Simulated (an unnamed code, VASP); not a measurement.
## TePb: VASP beside the unnamed code

Wanted: the spread between two codes on one cell, functional and k mesh. The cell is taken from a series of runs on this material, whose earlier steps may have relaxed or scaled it; both programs get it as it stands.

Program: the unnamed code. Level of theory: plane waves, with VASP 6.6.1 beside it; single point at LDA. Results are calculated unless marked as measured.

### 1. Starting point

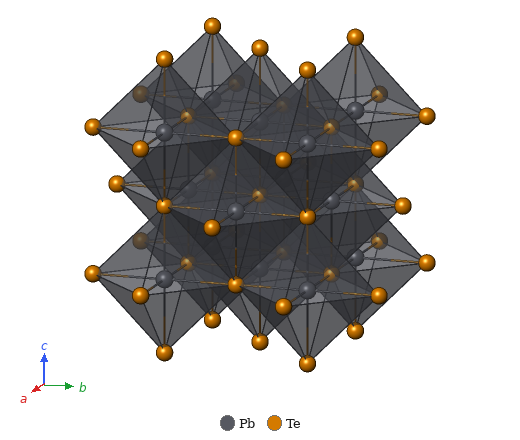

The starting structure, seen slightly off an axis (lead dark grey, tellurium orange). This picture shows the conventional cell, with its axes. Some periodic images of atoms are drawn too.

### 2. The unnamed code: single point, LDA

The unnamed code runs on its default PAW (the set named soft_2) files.

A single point gives forces, pressure and levels at one fixed geometry, so differences don't come from the geometry; what else differs is listed under the comparison.

The input, input.yaml:

```yaml
crystal:
  lattice:
    - [4.56932402, 0.0, 0.0]
    - [0.0, 4.56932402, 0.0]
    - [0.0, 0.0, 6.462]
  atoms:
    - { symbol: Pb, position: [0.0, 0.0, 0.0] }
    - { symbol: Te, position: [0.5, 0.5, 0.0] }
    - { symbol: Pb, position: [0.5, 0.5, 0.5] }
    - { symbol: Te, position: [0.0, 0.0, 0.5] }
kpoints:
  mp_grid: { grid: [8, 8, 6] }
scf:
  occupations: { method: fermi_dirac, width: 0.02 }
  n_extra_bands: 9
hamiltonian:
  xc: lda
  pseudopotentials: { kind: paw }
output:
  forces: true
  stress: true
  write_potential: true
  volumetric_format: []
  dos:
    projected: true
    de: 0.05
    e_range: [-30, 12]
    nscf_kmesh: { grid: [10, 10, 8] }
```

Command:

```console
$ dft run input.yaml --threads 4 --pin off --max-ram 10240MiB --backend cpu --events-out ev --progress --plain --runs-dir out
```

Numbers of over 12 decimals in the logs are rounded to 6 here.

Log:

```text
scf.n_extra_bands = 9 over 30 filled bands (N_el = 60.0): the run solves 39 bands
Engine: dft, x86_64-unknown-linux-gnu
Pseudopotentials: kind: paw
Pseudopotential: Pb, paw, valence charge 14, recommended cutoff 420 eV (normal), Pb.paw
Pseudopotential: Te, paw, valence charge 16, recommended cutoff 420 eV (normal), Te.paw
Functional definition: SPW92
  exchange = slater_x
  correlation = pw_c
Crystal: 4 atoms, lattice volume = 134.918 Å³
Basis set: ecut = 420 eV, 2661 PW (Γ)
Bands: 39, of which v1, the nominal top of the filled ones, is band 30 counted from 1 (29 counted from 0)
Symmetry: 32 space group operations
Space group: Fm-3m (ITA 225), of the structure as read, at distance tolerance 5.1e-5 Å
k-points: 60 of 384
Non-local potential: Pb, projectors of the file, l = 0: 2, l = 1: 2, l = 2: 2, l = 3: 2
Non-local potential: Te, projectors of the file, l = 0: 2, l = 1: 2, l = 2: 2, l = 3: 2
PAW form: soft (Blöchl's): semilocal exchange-correlation on the pseudo side does not see the compensation charge
PAW frozen core: Pb, regenerated for the run's functional, and the local potential with it (the file was generated under x = pbe(κ = 0.804, μ = 0.219515), c = pbe(β = 0.066725))
PAW frozen core: Te, regenerated for the run's functional, and the local potential with it (the file was generated under x = pbe(κ = 0.804, μ = 0.219515), c = pbe(β = 0.066725))
PAW one-centre angular grid: Pb, 590 points (default); XC on 64 Gauss nodes
PAW one-centre angular grid: Te, 590 points (default); XC on 64 Gauss nodes
Initial density: superposition of atomic densities (neutral atoms: chi_scale 0, normalization atom), corrected by the library's trained network
Initial wavefunctions: pseudopotential atomic-orbital guess
Functional: x = slater, c = lda
SCF iter   1: F=—  HF=-36860.518438 eV  |F-HF|=—  |Δ(HF+E_count)|=         —  Δρ=4.25e-3  dr2=1.41e-2  ethr=1.77e-3  ⟨swp⟩=8.8  Hψ=11306  notcnv=0  defer=3
preconditioner: auto → Resta (q_TF=auto, 2.384 Å⁻¹)  ε∞=2.8  [insulator: Δε(μ)=0.638 eV  Ē_g=15.034 eV  σ=0.020 eV  W_gap=1.00  n_scr=36 (ndim 8)  ℏωp=20.2 eV  f_vac=0.014  D(μ)=0.00/eV (n_scr^D=0)  ε∞_Penn≈2.8]
SCF iter   2: F=—  HF=-36860.510605 eV  |F-HF|=—  |Δ(HF+E_count)|=   7.83e-3  Δρ=2.13e-3  dr2=3.16e-3  ethr=2.35e-5  ⟨swp⟩=2.6  Hψ=4585  notcnv=0  defer=147
SCF iter   3: F=—  HF=-36860.509815 eV  |F-HF|=—  |Δ(HF+E_count)|=   7.90e-4  Δρ=3.09e-4  dr2=1.36e-4  ethr=5.27e-6  ⟨swp⟩=3.0  Hψ=4535  notcnv=0  defer=147
SCF iter   4: F=—  HF=-36860.509782 eV  |F-HF|=—  |Δ(HF+E_count)|=   3.25e-5  Δρ=1.09e-4  dr2=1.01e-5  ethr=2.27e-7  ⟨swp⟩=2.0  Hψ=3393  notcnv=0  defer=147
SCF iter   5: F=—  HF=-36860.509773 eV  |F-HF|=—  |Δ(HF+E_count)|=   9.05e-6  Δρ=4.04e-5  dr2=1.39e-6  ethr=1.69e-8  ⟨swp⟩=2.1  Hψ=3046  notcnv=0  defer=147
SCF iter   6: F=-36860.509773 eV  HF=-36860.509773 eV  |F-HF|=5.93e-9  |Δ(HF+E_count)|=   1.29e-8  Δρ=8.23e-6  dr2=5.47e-8  ethr=1.67e-10  ⟨swp⟩=14.2  Hψ=17895  notcnv=0
SCF 1 converged in 6 iterations: F = -36860.509773 eV  dr2 = 5.47e-8
  greatest PAW one-centre occupation: 0.999 electrons in one spin orbital (limit 2), on the Te atom at site 3 (counted from 0), in its partial waves of l = 2
NSCF: frozen V_eff on 105 k-points
SCF converged after 6 iterations
Free energy (F): -36860.509773 eV
Harris-Foulkes:  -36860.509773 eV  (|F-HF|=5.93e-9)
Internal energy: -36860.509773 eV  (E = F + TS)
E sigma→0 (E₀):  -36860.509773 eV
Fermi energy:    8.666357 eV
--- Per-component energies (eV) ---
  E_band       = -650.139657
  E_kinetic    = 939.797721
  E_local      = -4793.005466  (includes V_loc(G=0)·N_el)
  E_nonlocal   = 98.743606
  E_hartree    = 2507.825569
  E_xc         = -686.700931
  E_vxc        = -477.504467  (∫ρ·V_xc dr)
  E_paw        = -29222.533515  (= ΣΔE_a)
  E_vpaw       = -1433.826032  (= ΣTr[D̂ρ^β])
  E_aug_tail   = -0.000324  (compensation charges beyond the density's cutoff)
  E_ewald      = -5705.838329
  E_core_change = 1.201895  (= ΣΔE_core)
  E_smearing   = -0.000000  (= −TS)
  E_closure    = 0.000000  (closes the sum)
  Σ components = -36860.509773   (vs F -36860.509773, Δ=0.00e0)
--- Forces (eV/Å), atoms counted from 1 ---
  atom   1  Pb     0.00000000    -0.00000000     0.00000000
  atom   2  Te     0.00000000     0.00000000     0.00000000
  atom   3  Pb     0.00000000     0.00000000     0.00000000
  atom   4  Te     0.00000000     0.00000000    -0.00000000
  max |Σ_I F_I| component: 6.99e-29 eV/Å
--- Stress (GPa, compression-positive) ---
       -1.698146       0.000000       0.000000
       -0.000000      -1.698146       0.000000
        0.000000       0.000000      -1.728902
  P = ⅓ Tr σ = -1.7084 GPa (-17.084 kbar)
--- Band table (eV; the first three rows and the last of 60) ---
  k-point 0: bands = [... 26 lower, 5.5640, 7.0243, 7.0243, 7.0246, 11.6465, 12.3505, 12.3505, 12.3506, ... 5 higher]
  k-point 1: bands = [... 26 lower, 5.6441, 6.9019, 6.9019, 7.4400, 11.2961, 11.7325, 12.3577, 12.3577, ... 5 higher]
  k-point 2: bands = [... 26 lower, 5.8727, 6.5912, 6.5912, 8.0261, 10.0265, 11.9902, 12.4821, 12.4821, ... 5 higher]
  k-point 59: bands = [... 26 lower, 4.5733, 4.5733, 8.0147, 8.0147, 9.9493, 9.9493, 13.5445, 13.5445, ... 5 higher]
```

Elapsed: 8.8 s, on 4 threads of Intel Xeon Platinum 8259CL at 2.50GHz (Skylake/Cascade Lake), shared host; peak memory 0.61 GiB.

### 3. VASP: single point, LDA

The same cell, functional (in two slightly different forms), mesh and smearing now go to VASP, with its own data sets and cutoff.

Lines of VASP's logs that name or quote its potential files are left out.

The input, INCAR:

```
SYSTEM = TePb
PREC = Accurate
ENCUT = 400
EDIFF = 1E-06
NELM = 100
ISMEAR = -1
SIGMA = 0.02
LREAL = .FALSE.
ALGO = Normal
GGA = CA
NBANDS = 26
LORBIT = 11
LWAVE = .FALSE.
LCHARG = .FALSE.
KPAR = 4
ISIF = 2
```

The input, POSCAR:

```
TePb
1.0
    4.5693240200      0.0000000000      0.0000000000
    0.0000000000      4.5693240200      0.0000000000
    0.0000000000      0.0000000000      6.4620000000
Pb Te
2 2
Direct
    0.0000000000      0.0000000000      0.0000000000
    0.5000000000      0.5000000000      0.5000000000
    0.5000000000      0.5000000000      0.0000000000
    0.0000000000      0.0000000000      0.5000000000
```

The input, KPOINTS:

```
Automatic mesh
0
Gamma
8 8 6
0 0 0
```

The projector-augmented-wave data sets are Pb_d and Te (LDA family, release 64).

Command:

```console
$ mpirun -np 4 vasp_std
```

Log:

```text
[banner, memory and clock lines left out]
running    4 mpi-ranks, on    1 nodes
 distrk:  each k-point on    1 cores,    4 groups
 distr:  one band on    1 cores,    1 groups

 POSCAR found type information on POSCAR PbTe
 POSCAR found :  2 types and       4 ions
 LDA part: xc-table for (Slater(with rela. corr.)+CA(PZ))
 , standard interpolation
 POSCAR, INCAR and KPOINTS ok, starting setup
 FFT: planning ... GRIDC
 FFT: planning ... GRID_SOFT
 FFT: planning ... GRID
 WAVECAR not read
 entering main loop
       N       E                     dE             d eps       ncg     rms          rms(c)
DAV:   1     0.349924038621E+03    0.34992E+03   -0.15484E+04  3120   0.125E+03
DAV:   2     0.162923755966E+02   -0.33363E+03   -0.32745E+03  3244   0.361E+02
DAV:   3    -0.164531545505E+02   -0.32746E+02   -0.32240E+02  4024   0.133E+02
DAV:   4    -0.177354224988E+02   -0.12823E+01   -0.12795E+01  3944   0.304E+01
DAV:   5    -0.177828889674E+02   -0.47466E-01   -0.47461E-01  4312   0.523E+00    0.472E+00
DAV:   6    -0.175405628802E+02    0.24233E+00   -0.56424E-01  3918   0.478E+00    0.307E+00
DAV:   7    -0.175274232891E+02    0.13140E-01   -0.19177E-01  4380   0.189E+00    0.109E+00
DAV:   8    -0.175249483069E+02    0.24750E-02   -0.23029E-02  3704   0.114E+00    0.365E-01
DAV:   9    -0.175250091387E+02   -0.60832E-04   -0.16776E-03  3844   0.274E-01    0.625E-02
DAV:  10    -0.175249656493E+02    0.43489E-04   -0.18557E-04  4244   0.945E-02    0.375E-02
DAV:  11    -0.175249701955E+02   -0.45462E-05   -0.13613E-04  4050   0.691E-02    0.345E-02
DAV:  12    -0.175249668082E+02    0.33873E-05   -0.17363E-05  3136   0.230E-02    0.176E-02
DAV:  13    -0.175249668511E+02   -0.42859E-07   -0.12620E-06  2094   0.612E-03
   1 F= -.17524967E+02 E0= -.17524967E+02  d E =-.175859E-08
```

OUTCAR, selected parts (step 3):

```text
ion  position               nearest neighbor table
   1  0.000  0.000  0.000-   3 3.23   3 3.23   3 3.23   3 3.23   4 3.23   4 3.23
   2  0.500  0.500  0.500-   4 3.23   4 3.23   4 3.23   4 3.23   3 3.23   3 3.23
   3  0.500  0.500  0.000-   1 3.23   1 3.23   1 3.23   1 3.23   2 3.23   2 3.23
   4  0.000  0.000  0.500-   2 3.23   2 3.23   2 3.23   2 3.23   1 3.23   1 3.23

  LATTYP: Found a simple tetragonal cell.
 ALAT       =     4.5693240200
 C/A-ratio  =     1.4142135624

 Subroutine GETGRP returns: Found 16 space group operations
 (whereof 16 operations were pure point group operations)

The static configuration has the point symmetry D_4h.

 Found     60 irreducible k-points:

   k-points           NKPTS =     60   k-points in BZ     NKDIM =     60   number of bands    NBANDS=     26

   dimension x,y,z NGX =    30 NGY =   30 NGZ =   42
   dimension x,y,z NGXF=    60 NGYF=   60 NGZF=   84

   ENCUT  =  400.0 eV  29.40 Ry    5.42 a.u.   7.45  7.45 10.54*2*pi/ulx,y,z

   NELECT =      40.0000    total number of electrons

 k-points in reciprocal lattice and weights: Automatic mesh
   0.00000000  0.00000000  0.00000000       0.003
   0.12500000  0.00000000  0.00000000       0.010
   0.25000000  0.00000000  0.00000000       0.010
   0.37500000  0.00000000  0.00000000       0.010
   0.50000000  0.00000000  0.00000000       0.005
   0.12500000  0.12500000  0.00000000       0.010
   0.25000000  0.12500000  0.00000000       0.021
   0.37500000  0.12500000  0.00000000       0.021
   0.50000000  0.12500000  0.00000000       0.010
[...]
0.50000000  0.37500000  0.50000000       0.010
   0.50000000  0.50000000  0.50000000       0.003

 average (electrostatic) potential at core
       1 -91.7488       2 -91.7488       3 -89.1622       4 -89.1622

 E-fermi :   5.7301

 k-point     1 :       0.0000    0.0000    0.0000
  band No.  band energies     occupation
    ...
     16       2.6061      2.00000
     17       2.6061      2.00000
     18       4.0701      2.00000
     19       4.0701      2.00000
     20       4.0704      2.00000
     21       8.6654      0.00000
     22       9.4029      0.00000
     23       9.4029      0.00000
     24       9.4030      0.00000
     25      10.8007      0.00000
    ...

 k-point     2 :       0.1250    0.0000    0.0000
  band No.  band energies     occupation
    ...
     16       2.7350      2.00000
     17       2.8093      2.00000
     18       3.9275      2.00000
     19       4.1795      2.00000
     20       4.3167      2.00000
     21       8.6848      0.00000
     22       8.8110      0.00000
     23       8.9725      0.00000
     24       9.3902      0.00000
     25      10.2521      0.00000
    ...

 k-point     3 :       0.2500    0.0000    0.0000
  band No.  band energies     occupation
    ...
     16       3.1105      2.00000
     17       3.3154      2.00000
     18       3.5231      2.00000
     19       4.4616      2.00000
     20       4.8690      2.00000
     21       7.4869      0.00000
     22       7.7453      0.00000
     23       8.9276      0.00000
     24       9.1365      0.00000
     25       9.4002      0.00000
    ...

  Total       -1.3946612     -1.3946612     -1.4224148      0.0000000     -0.0000000     -0.0000000
  in kB      -16.5618344    -16.5618344    -16.8914124      0.0000000     -0.0000000     -0.0000000
  external PRESSURE =     -16.6716937 kB  Pullay stress =       0.0000000 kB

  energy-cutoff  :      400.00
  volume of cell :      134.92
      direct lattice vectors                 reciprocal lattice vectors
     4.569324020  0.000000000  0.000000000     0.218850752  0.000000000  0.000000000
     0.000000000  4.569324020  0.000000000     0.000000000  0.218850752  0.000000000
     0.000000000  0.000000000  6.462000000     0.000000000  0.000000000  0.154750851

 POSITION                                       TOTAL-FORCE (eV/Angst)
 -----------------------------------------------------------------------------------
      0.00000      0.00000      0.00000         0.000000      0.000000     -0.000000
      2.28466      2.28466      3.23100        -0.000000     -0.000000      0.000000
      2.28466      2.28466      0.00000         0.000000      0.000000     -0.000000
      0.00000      0.00000      3.23100         0.000000      0.000000     -0.000000
 -----------------------------------------------------------------------------------
    total drift:                                0.000000      0.000000      0.000000

  FREE ENERGIE OF THE ION-ELECTRON SYSTEM (eV)
  ---------------------------------------------------
  free  energy   TOTEN  =       -17.5249668511 eV

  energy  without entropy=      -17.5249668493  energy(sigma->0) =      -17.52496685

 total charge
# of ion       s       p       d       tot
------------------------------------------
    1        1.456   0.596   9.828  11.880
    2        1.456   0.596   9.828  11.880
    3        1.382   1.995   0.019   3.396
    4        1.382   1.995   0.019   3.396
--------------------------------------------------
tot          5.677   5.181  19.694  30.552

[... 3 further parts left out ...]
```

The run ends at a pressure of -1.67 GPa.

### 4. Side by side

Known differences besides the PAW data sets themselves: the two LDA forms differ slightly; the data sets hold 60 valence electrons in the unnamed code (default PAW (the set named soft_2) files) and 40 in VASP; the cutoff is 420 eV in the unnamed code and 400 eV in VASP; the unnamed code makes its cores anew for this functional, VASP keeps those of its LDA data sets. Total energies have different zeros and are not compared.

Compared:

```
              quantity  unnamed  VASP  difference
        pressure (GPa)   -1.71  -1.67       -0.04
gap on the k mesh (eV)   0.651  0.636      +0.015
```

### 5. What came out

- difference in gap on the k mesh (single point, LDA): 0.015 eV

The difference in gap on the k mesh is 0.015 eV (single point, LDA), within the 0.08 eV picked in this series as the mark of a large difference. How closely two codes agree says nothing of how well the functional describes the real material.

[Lines on the potential files, build, host, timing and source positions are cut from VASP's logs without a mark.]

[Logs are printed without paths, hosts, clocks, repeated set-up lines and the standing remarks that a program may print on its own settings, such as how far it seeks lower states.]

[Hosts, paths, dates, database ids (printed as entryN), source tags and the programs' standing remarks are cut or masked in the printed files.]
